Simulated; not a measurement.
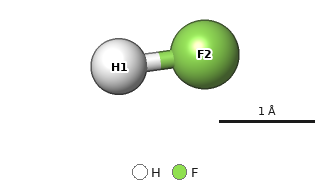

Figure 1. The starting structure (ball-and-stick view, seen at a tilt; atoms are numbered from 1 in the order of the input).

HF: geometry relaxation

The run: geometry relaxation of HF. Method and program: RKS PBE0-D4/def2-TZVP.

Figures and captions count atoms from 1; the log counts them from 0 in places.

### Log
```
Functional definition: PBE0
  name "PBE0"
  cite "Adamo & Barone, J. Chem. Phys. 110, 6158 (1999) doi:10.1063/1.478522"
  cite "Perdew, Burke & Ernzerhof, Phys. Rev. Lett. 77, 3865 (1996) doi:10.1103/PhysRevLett.77.3865"
  parent pbe
  parameter a = 0.25
  parameter kappa = 0.804
  parameter beta = 0.06672455060314922
  exchange = (1 - a)*pbe_x(kappa = kappa, mu = beta*pi^2/3) + a*exact_x
  correlation = pbe_c(beta = beta)
200 factors; their error is unknown
mean field evaluation 1: about -2730.4172 eV, gradient 3.1e1 eV
mean field evaluation 2: about -2729.1178 eV, gradient 4.6e1 eV
mean field evaluation 4: about -2731.7849 eV, gradient 1.3e-1 eV
mean field evaluation 8: about -2731.7976 eV, gradient 1.2e-2 eV
mean field -2731.79761832 eV, -100.3917107943 hartree, gradient 6.9e-6 eV, S^2 0.000000; 0 other end points of the search recorded, 0 dependent functions left out
the calculation of the forces begins
reference -2731.79762693 eV, -100.3917111107 hartree; 5, 5 occupied and 32, 32 virtual orbitals, 200 factors
relax step   1: F+E_penalty+E_count = -2731.79913547 eV  Δ(F+E_penalty+E_count) = +0.000e0 eV  max|allowed force component| = 6.117e-1 eV/Å  Δτ_max = 0.0000 Å  (21 SCF iters, accepted)
these checks for a lower state are left out or cut short: starts, cluster_reference, orbital_swaps, neighbouring_geometries, increment
200 factors; their error is unknown
mean field evaluation 16: about -2731.7888 eV, gradient 9.7e-4 eV
mean field -2731.80152039 eV, -100.3918541928 hartree, gradient 2.5e-5 eV, S^2 0.000000; 0 other end points of the search recorded, 0 dependent functions left out
the calculation of the forces begins
reference -2731.80152886 eV, -100.3918545042 hartree; 5, 5 occupied and 32, 32 virtual orbitals, 200 factors
relax step   2: F+E_penalty+E_count = -2731.80303448 eV  Δ(F+E_penalty+E_count) = -3.899e-3 eV  max|allowed force component| = 1.310e-1 eV/Å  Δτ_max = 0.0047 Å  (25 SCF iters, accepted)
these checks for a lower state are left out or cut short: starts, cluster_reference, orbital_swaps, neighbouring_geometries, increment
200 factors; their error is unknown
mean field -2731.80169982 eV, -100.3918607868 hartree, gradient 2.5e-5 eV, S^2 0.000000; 0 other end points of the search recorded, 0 dependent functions left out
the calculation of the forces begins
reference -2731.80170826 eV, -100.3918610968 hartree; 5, 5 occupied and 32, 32 virtual orbitals, 200 factors
relax step   3: F+E_penalty+E_count = -2731.80321309 eV  Δ(F+E_penalty+E_count) = -1.786e-4 eV  max|allowed force component| = 4.064e-3 eV/Å  Δτ_max = 0.0013 Å  (25 SCF iters, accepted)
200 factors; their error is unknown
mean field evaluation 32: about -2731.7890 eV, gradient 2.0e-5 eV
```

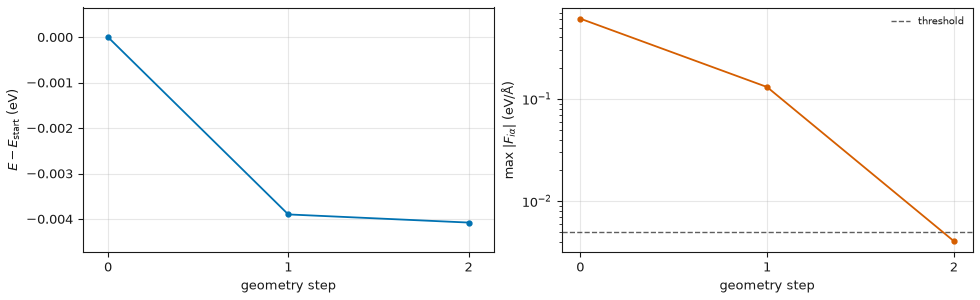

Figure 2. Progress of the relaxation, step by step (the first geometry is step 0 here and step 1 in the log). The largest moves after the best rigid fit, 0.006 Å, are those of H1 and F2. By element the largest moves are F 0.006 Å, H 0.006 Å. Among the contacts that change: H1–F2 0.932 → 0.920 Å. Over 2 geometry steps the energy falls by 0.004 eV. The largest force component goes from 0.61 to 0.0041 eV/Å. (Atoms are counted from 1 in the order of the input.)

```
mean field -2731.80169982 eV, -100.3918607868 hartree, gradient 2.5e-5 eV, S^2 0.000000; 1 other end points of the search recorded, 0 dependent functions left out
the calculation of the forces begins
reference -2731.80170826 eV, -100.3918610968 hartree; 5, 5 occupied and 32, 32 virtual orbitals, 200 factors
Total energy: -2731.80322153 eV, -100.3919167084 hartree
Atom 0 at    -0.665120     1.229489    -2.465516 Å, force     0.004064    -0.001144     0.001681 eV/Å
Atom 1 at    -1.487882     1.461026    -2.805831 Å, force    -0.004064     0.001144    -0.001681 eV/Å
Dipole moment:     0.358446    -0.100872     0.148262 e Å
```

### Trajectory as extended XYZ (Å, eV, eV/Å), 3 frames, from step=1 to step=3
```
2
Properties=species:S:1:pos:R:3:forces:R:3 step=1 energy=-2731.79914
H    -0.6598    1.2280   -2.4633   -0.6117   0.1721  -0.2530
F    -1.4932    1.4625   -2.8080    0.6117  -0.1721   0.2530
2
Properties=species:S:1:pos:R:3:forces:R:3 step=2 energy=-2731.80303
H    -0.6640    1.2292   -2.4651   -0.1310   0.0369  -0.0542
F    -1.4890    1.4613   -2.8063    0.1310  -0.0369   0.0542
2
Properties=species:S:1:pos:R:3:forces:R:3 step=3 energy=-2731.80321
H    -0.6651    1.2295   -2.4655    0.0041  -0.0011   0.0017
F    -1.4879    1.4610   -2.8058   -0.0041   0.0011  -0.0017
```

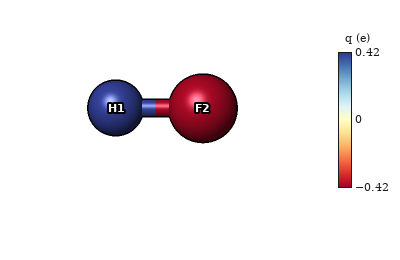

Figure 3. Mulliken charges, as the colour of each atom (ball-and-stick view, seen on its broad side; atoms are numbered from 1 in the order of the input; Mulliken charges depend strongly on the basis). By element: H +0.40 and F −0.40 e.

This output came from the following input.

### Input
```yaml
crystal:
  periodic: [false, false, false]
  atoms:
    - {symbol: H, position_ang: [-0.659830, 1.228000, -2.463328]}
    - {symbol: F, position_ang: [-1.493172, 1.462515, -2.808019]}
basis:
  gaussian: {orbitals: def2-TZVP}
hamiltonian: {xc: pbe0, dispersion: d4}
relax: {f_tol: 0.005, max_steps: 200}
```

Launched with:
```bash
dft run in.yaml --threads 8 --pin off --events-out ev --progress --plain --max-ram 19148MiB
```

### Key numbers

| quantity | value |
| --- | --- |
| outcome | converged |
| total energy | −2731.8032 eV |
| mean-field energy | −2731.8017 eV |
| dispersion energy | −0.0015 eV |
| SCF solution under orbital rotations | stable |
| largest force (length of the vector) at the end | 0.005 eV/Å |
| dipole moment | 1.93 D |
| hardware | 8 threads of Arm Neoverse V1, 23 GiB of memory available, shared host |
| peak memory | 0.53 GiB |

Cost: the PBE0-D4/def2-TZVP relaxation behind this (2 atoms in its input) took 0.35 s of wall time on 8 threads of Arm Neoverse V1. The machine was shared, so the time is rough. The program was a development build.
